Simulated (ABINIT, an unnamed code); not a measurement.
# AlAs (F-43m): third-order response, part 3 of 3

Aim: Raman and infrared lines of AlAs (F-43m).

ABINIT 10.8.3; DFT LDA, scalar-relativistic, plane waves, HGH norm-conserving pseudopotentials.

So far, mean static dielectric tensor (ions relaxed, fixed cell): step 6 (modes with the sum rule) 11.4.

## Step 8: A second program

The same cell goes through another code, with its own cutoff. The potentials differ. Its k mesh is centred on Γ.

This step: DFT LDA, scalar-relativistic, plane waves, PseudoDojo norm-conserving pseudopotentials (unnamed code).

File input.yaml:

```yaml
crystal:
  lattice:
    - [0.0, 2.8062955366, 2.8062955366]
    - [2.8062955366, 0.0, 2.8062955366]
    - [2.8062955366, 2.8062955366, 0.0]
  atoms:
    - { symbol: Al, position: [0.0, 0.0, 0.0] }
    - { symbol: As, position: [0.25, 0.25, 0.25] }
kpoints:
  mp_grid: { grid: [8, 8, 8] }
hamiltonian:
  xc: lda
  pseudopotentials: { kind: nc, accuracy: standard }
scf:
  occupations: { method: fixed }
output:
  eigenvalues: true
phonons:
  method: dfpt
  dielectric: true
  rigid_motions: translations
  raman: true
```

Started as:

```bash
$ dft run input.yaml --threads 2 --pin off --max-ram 4096MiB --backend cpu --events-out ev --progress --plain --runs-dir out
```

What it wrote:

```text
Engine: dft, x86_64-unknown-linux-gnu
Pseudopotentials: kind: nc
Pseudopotential: Al, nc, valence charge 3, recommended cutoff 598.650497 eV (normal), Al.nc.paw (PseudoDojo's, or run here from an input of PseudoDojo's; its table is named by hamiltonian.pseudopotentials.accuracy)
Pseudopotential: As, nc, valence charge 15, recommended cutoff 1088.45545 eV (normal), As.nc.paw (PseudoDojo's, or run here from an input of PseudoDojo's; its table is named by hamiltonian.pseudopotentials.accuracy)
Functional definition: SPW92
  exchange = slater_x
  correlation = pw_c
Crystal: 2 atoms, lattice volume = 44.201 Å³
Basis set: ecut = 1088.45545 eV, 3647 PW (Γ), exchange–correlation on 90×90×90 points (8 copies of the dense FFT grid, shifted against one another)
Bands: 13, of which v1, the nominal top of the filled ones, is band 9 counted from 1 (8 counted from 0)
Symmetry: 24 space group operations
k-points: 95 of 512 (irreducible under 4 space group operations, time reversal used)
Non-local potential: Al, projectors of the file, l = 0: 2, l = 1: 2, l = 2: 2
Non-local potential: As, projectors of the file, l = 0: 2, l = 1: 2, l = 2: 2
Initial density: superposition of atomic densities (chi_scale 0.1, normalization cell, long waves kept (reshape's long-wave potential 0.00 eV rms))
Initial wavefunctions: pseudopotential atomic-orbital guess
Functional: x = slater, c = lda
SCF iter   1: F=—  HF=-2949.164311 eV  |F-HF|=—  |Δ(HF+E_count)|=         —  Δρ=3.86e-2  dr2=6.88e-1  ethr=3.10e-3  ⟨swp⟩=5.2  Hψ=6522  notcnv=0  defer=176
preconditioner: auto → none  [insulator: Δε(μ)=1.809 eV  Ē_g=10.236 eV  n_scr=14 (ndim 8)  ℏωp=15.8 eV  f_vac=0.000  ε∞_Penn≈3.4]
SCF iter   2: F=—  HF=-2948.978421 eV  |F-HF|=—  |Δ(HF+E_count)|=   1.86e-1  Δρ=1.65e-2  dr2=8.92e-2  ethr=3.10e-3  ⟨swp⟩=2.0  Hψ=2200  notcnv=0  defer=176
SCF iter   3: F=—  HF=-2948.958061 eV  |F-HF|=—  |Δ(HF+E_count)|=   2.04e-2  Δρ=3.96e-3  dr2=5.95e-3  ethr=4.96e-4  ⟨swp⟩=3.0  Hψ=2287  notcnv=0  defer=180
SCF iter   4: F=—  HF=-2948.956499 eV  |F-HF|=—  |Δ(HF+E_count)|=   1.56e-3  Δρ=8.92e-4  dr2=1.12e-4  ethr=3.31e-5  ⟨swp⟩=2.2  Hψ=1755  notcnv=0  defer=182
SCF iter   5: F=—  HF=-2948.956484 eV  |F-HF|=—  |Δ(HF+E_count)|=   1.51e-5  Δρ=4.09e-5  dr2=3.63e-7  ethr=6.24e-7  ⟨swp⟩=2.8  Hψ=2137  notcnv=0  defer=181
SCF iter   6: F=—  HF=-2948.956539 eV  |F-HF|=—  |Δ(HF+E_count)|=   5.50e-5  Δρ=9.70e-6  dr2=1.19e-8  ethr=2.02e-9  ⟨swp⟩=2.1  Hψ=1566  notcnv=0  defer=180
SCF iter   7: F=-2948.956539 eV  HF=-2948.956539 eV  |F-HF|=6.37e-12  |Δ(HF+E_count)|=   1.87e-9  Δρ=7.52e-7  dr2=9.63e-11  ethr=1.00e-12  ⟨swp⟩=9.9  Hψ=10282  notcnv=0
SCF 1 converged in 7 iterations: F = -2948.956539 eV  dr2 = 9.63e-11
DFPT response loops at Γ: preconditioner auto → none (the input reference at scf.mixing.eps_inf says where Resta's filter doesn't serve); β = 0.50; Broyden in place of MSR1
── the response to a field inside a basis, on 8×8×8 k-points: an SCF that follows is theirs, and a resumed run solves both again ──
Bands: 10, of which v1, the nominal top of the filled ones, is band 9 counted from 1 (8 counted from 0)
k-points: 60
Initial density: handed on by an earlier stage of this run
Initial wavefunctions: pseudopotential atomic-orbital guess (no wavefunctions were taken with the density)
Eigensolver: Dense (60 Hₖ)
SCF iter   1: F=—  HF=-2948.955218 eV  |F-HF|=—  |Δ(HF+E_count)|=         —  Δρ=1.38e-4  dr2=3.86e-6  ethr=1.00e-1
preconditioner: auto → none  [insulator: Δε(μ)=1.545 eV  Ē_g=7.754 eV  n_scr=14 (ndim 8)  ℏωp=15.8 eV  f_vac=0.001  ε∞_Penn≈5.2]
SCF iter   2: F=—  HF=-2948.955217 eV  |F-HF|=—  |Δ(HF+E_count)|=   9.31e-7  Δρ=6.00e-5  dr2=3.34e-7  ethr=2.15e-8
SCF iter   3: F=—  HF=-2948.955217 eV  |F-HF|=—  |Δ(HF+E_count)|=   1.03e-8  Δρ=2.02e-5  dr2=3.07e-8  ethr=1.86e-9
SCF iter   4: F=—  HF=-2948.955217 eV  |F-HF|=—  |Δ(HF+E_count)|=   8.51e-9  Δρ=3.79e-6  dr2=8.32e-10  ethr=1.71e-10
SCF iter   5: F=-2948.955217 eV  HF=-2948.955217 eV  |F-HF|=1.82e-12  |Δ(HF+E_count)|=  3.23e-10  Δρ=1.05e-7  dr2=1.48e-12  ethr=4.62e-12
SCF 1 converged in 5 iterations: F = -2948.955217 eV  dr2 = 1.48e-12
DFPT response loops at Γ: mixed as the last ones told, above
DFPT response loops at Γ: mixed as the last ones told, above
WARN: field response: ε∞ stands inside a basis, on 8×8×8 points; the force constants stand on the 8×8×8 k-mesh, whose period is 11.32 times the interband length at k = (0.0000, 0.0000, 0.0000), direct gap 2.040 eV, under 14: take them and everything formed from them as unconverged, and compare with a denser kpoints.mp_grid
SCF converged after 7 iterations
Free energy (F): -2948.956539 eV
Harris-Foulkes:  -2948.956539 eV  (|F-HF|=6.37e-12)
Internal energy: -2948.956539 eV  (E = F + TS)
E sigma→0 (E₀):  -2948.956539 eV
Fermi energy:    6.533245 eV
--- Per-component energies (eV) ---
  E_band       = -266.095980
  E_kinetic    = 2091.807291
  E_local      = -2546.990105  (includes V_loc(G=0)·N_el)
  E_nonlocal   = -1370.096927
  E_hartree    = 1012.070754
  E_xc         = -666.902404
  E_vxc        = -464.957516  (∫ρ·V_xc dr)
  E_ewald      = -1468.845147
  E_smearing   = -0.000000  (= −TS)
  E_closure    = -0.000000  (closes the sum)
  Σ components = -2948.956539   (vs F -2948.956539, Δ=0.00e0)
--- Band table (eV; the first three rows and the last of 95) ---
  k-point 0: bands = [... 5 lower, -5.5283, 6.5332, 6.5332, 6.5332, 8.5735, 10.8412, 10.8412, 10.8412]
  k-point 1: bands = [... 5 lower, -5.3715, 5.0704, 6.3684, 6.3684, 9.3293, 11.1287, 11.1287, 11.2445]
  k-point 2: bands = [... 5 lower, -4.9357, 3.0695, 6.0442, 6.0442, 9.1302, 11.4673, 11.4673, 13.0062]
  k-point 94: bands = [... 5 lower, -3.4677, 1.3692, 3.2431, 3.6133, 10.8085, 12.2358, 12.2516, 12.5596]
--- Phonons (Γ-DFPT): 2 representative perturbations + reference, on 95 of 512 k-points (Σ response iterations 6) ---
  k mesh reduced under 4 symmetry operations, with k and −k counted as one. Each operation leaves every solved perturbation unchanged. A smaller set is not considered because the run solves the response to a homogeneous field
  ASR residual: 6.960e-4 → 0.000e0 eV/Å²; symmetrization residual: 2.608e-5 eV/Å²
  ASR residual per site (eV/Å²): 1.78e-4 6.96e-4
  Γ frequencies (cm⁻¹): 0.00 0.00 0.00 361.52 361.52 361.52
  ε∞ (high-frequency dielectric tensor):
        9.360199     0.000000     0.000000
        0.000000     9.360199     0.000000
        0.000000     0.000000     9.360199
  ε⁰ (static dielectric tensor: ions relaxed, cell fixed):
       11.303423     0.000000     0.000000
        0.000000    11.303423    -0.000000
        0.000000    -0.000000    11.303423
  ε⁰ − ε∞ (ionic part):
        1.943225     0.000000    -0.000000
        0.000000     1.943225    -0.000000
       -0.000000    -0.000000     1.943225
  softest optical mode at Γ: 361.52 cm⁻¹; the repairs (sum rule, projections) moved no ω² at Γ by more than (2.03 cm⁻¹)²
  Born effective charges Z* (e; rows j = field, columns β = displacement):
    site 0:
         2.12734    0.00000    0.00000
         0.00000    2.12734    0.00000
        -0.00000    0.00000    2.12734
    site 1:
        -2.12734   -0.00000   -0.00000
        -0.00000   -2.12734   -0.00000
         0.00000   -0.00000   -2.12734
  Z* charge neutrality: 1.087e-3 e pre-enforcement
  solved inside a basis spanned on kpoints, on 8×8×8 k-points transformed towards the longest dipole: ε∞ is read to err by 3.0e-2, Z* by 1.6e-2 e (field_mesh: kpoints solves on kpoints); Z* is corrected for what the basis lacks
  Raman tensors (in the event stream and the table raman_tensors.tsv): an entry may err by 1.6e-2 Å², one of the second-order susceptibility by 1.4e-1 pm/V (basis, points and sum rule); their sum over the sites missed zero by 6.202e-5 Å² ahead of its enforcement
  optical modes at Γ without the LO–TO term, one row a degenerate level:
      ω (cm⁻¹)  modes    IR ((D/Å)²/amu)  static Raman (Å⁴/amu)  depolarisation
        361.52      3            15.7895               200.6145           0.750
  optical modes at Γ + LO–TO along q̂ = [1.0000, 0.0000, 0.0000]:
      ω (cm⁻¹)  modes    IR ((D/Å)²/amu)  static Raman (Å⁴/amu)  depolarisation
        361.52      2            10.5264               133.7430           0.750
        397.27      1             5.2632               165.7129           0.750
  optical modes at Γ + LO–TO along q̂ = [0.0000, 1.0000, 0.0000]:
      ω (cm⁻¹)  modes    IR ((D/Å)²/amu)  static Raman (Å⁴/amu)  depolarisation
        361.52      2            10.5264               133.7430           0.750
        397.27      1             5.2632               165.7129           0.750
  optical modes at Γ + LO–TO along q̂ = [0.0000, 0.0000, 1.0000]:
      ω (cm⁻¹)  modes    IR ((D/Å)²/amu)  static Raman (Å⁴/amu)  depolarisation
        361.52      2            10.5264               133.7430           0.750
        397.27      1             5.2632               165.7129           0.750
```

The job ended after 95 s (2 threads of Intel Xeon 6975P-C (Granite Rapids), shared host; peak memory 1 GiB; 3.1 min of CPU time).

Numbers from this step:

```
gap on the k-mesh                                : 1.311 eV
sum-rule residual before enforcement             : 6.96e-4 eV/Å²
miss of the charge sum rule                      : 0.001087 e
estimated error of the dielectric tensor         : 0.03005
estimated error of the Born charges              : 0.01639 e
highest optical zone-centre mode (no LO-TO term) : 361.5 cm⁻¹
lowest optical zone-centre mode                  : 361.5 cm⁻¹
mean high-frequency dielectric constant          : 9.360
largest Born charge in size (third of the trace) : 2.127 e
mean static dielectric constant                  : 11.30
highest mode moved by the LO-TO term             : 397.3 cm⁻¹
```

Transverse modes. Lines of the infrared spectrum (strongest = 100):

```csv
position (cm⁻¹),label,"IR intensity ((D/Å)²/amu), degenerate modes summed, relative"
362,T2,100
```

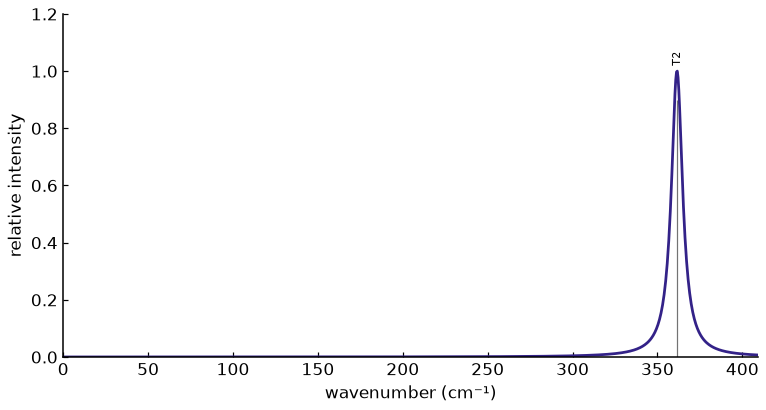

The infrared spectrum, broadened with Lorentzians of width 8 cm⁻¹; bars mark the lines.

Activity x (w_L - w)^4 (n + 1)/w, 532 nm, 300 K. Raman lines, with heights relative to the strongest:

| position (cm⁻¹) | label | Stokes intensity, strongest 100 |
| --- | --- | --- |
| 362 | T2 | 100 |

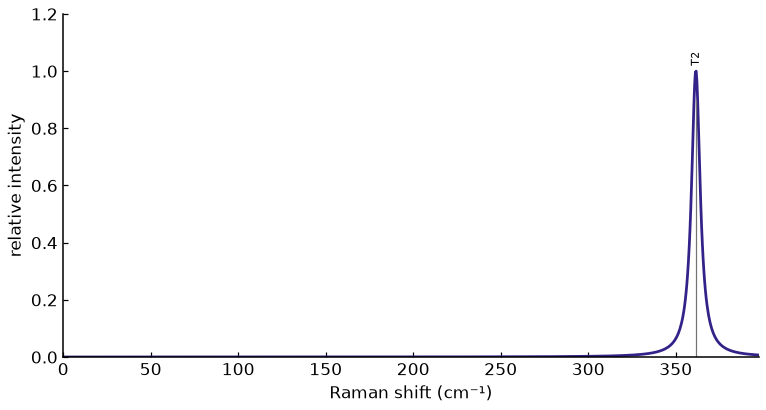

The Raman spectrum, broadened with Lorentzians of width 6 cm⁻¹; bars mark the lines.

The log warns that the force constants on this k mesh are to be taken as unconverged.

## Step 9: The two compared: ABINIT HGH and the unnamed code, PseudoDojo

Numbers from this step:

| Quantity | Value |
| --- | --- |
| root-mean-square difference | 4 cm⁻¹ |
| largest difference | 4 cm⁻¹ |

Optical modes, paired by symmetry label. Frequencies side by side, by row:

```
q (reciprocal lattice)  mode  ABINIT HGH (cm⁻¹)  unnamed, PseudoDojo (cm⁻¹)
                 0 0 0     4              357.5                      361.5
                 0 0 0     5              357.5                      361.5
                 0 0 0     6              357.5                      361.5
```

The two runs side by side. Further quantities:

```
                                                                               quantity  ABINIT HGH  unnamed, PseudoDojo
                                                                                mean ε∞       9.404                9.36
largest Born charge in size (e; the first before, the second after the charge sum rule)       2.143               2.127
                                                       summed IR intensity ((D/Å)²/amu)       15.99               15.79
                                                         summed Raman activity (Å⁴/amu)       216.7               200.6
```

At the zone centre the largest difference (acoustic modes at Γ apart) is 1 % of the highest mode; the summed Raman activity differs by 8.0 %.

## Step 10: What came out

```yaml
space_group_after_relaxation: F-43m
volume_per_atom: 22.1 Å³
highest_optical_zone_centre_mode_no_lo_to_term: 357.5 cm⁻¹
highest_mode_moved_by_the_lo_to_term: 393.9 cm⁻¹
mean_high_frequency_dielectric_constant: 9.40
largest_born_charge_in_size_third_of_the_trace: 2.14 e
mean_static_dielectric_constant: 11.4
imaginary_optical_modes_at_the_zone_centre_no_q_mesh_in_this_session: none
largest_difference_from_dft_pseudodojo: 4 cm⁻¹
```

In words: The largest Raman activity of AlAs (F-43m) lies at 358 cm⁻¹ and the strongest infrared line at 358 cm⁻¹ (transverse modes). At the LDA level the optical modes of AlAs (F-43m) at the zone centre (no LO-TO term) lie at 358 cm⁻¹. Along the directions run, the highest mode that the macroscopic field moves lies at 394 cm⁻¹. Lattice motion raises the mean dielectric constant from 9.404 to 11.42. The Raman intensities rest on static tensors of the transverse modes; green light lies near or above this gap, where resonance changes them. The Born charge of Al is 2.139 e against a formal charge of +3: moving the atom carries less polarisation than a rigid ion would, as is usual in tetrahedral, largely covalent crystals. The Lyddane-Sachs-Teller relation holds: (ωLO/ωTO)² is 1.21 and ε₀/ε∞ is 1.21. ABINIT HGH and the unnamed code, PseudoDojo differ by 4.0 cm⁻¹ in the root mean square and by 4.0 cm⁻¹ at most, 1.1 % of the highest mode compared (acoustic modes at Γ left out); the two use different potentials, and the cell was not relaxed for the second set. These are harmonic frequencies at zero temperature: anharmonic shifts and linewidths and thermal expansion are left out. The HGH files keep few electrons and have no core correction, which is cheap but rough for As. The unnamed code's log warns that force constants on this k mesh are to be taken as unconverged.

[Host names and launcher messages were left out of these logs when they were recorded.]

[Logs are printed without paths, hosts, clocks, repeated set-up lines and the standing remarks that a program may print on its own settings, such as how far it seeks lower states.]

[Hosts, paths, dates, database ids (printed as entryN), source tags and the programs' standing remarks are cut or masked in the printed files.]
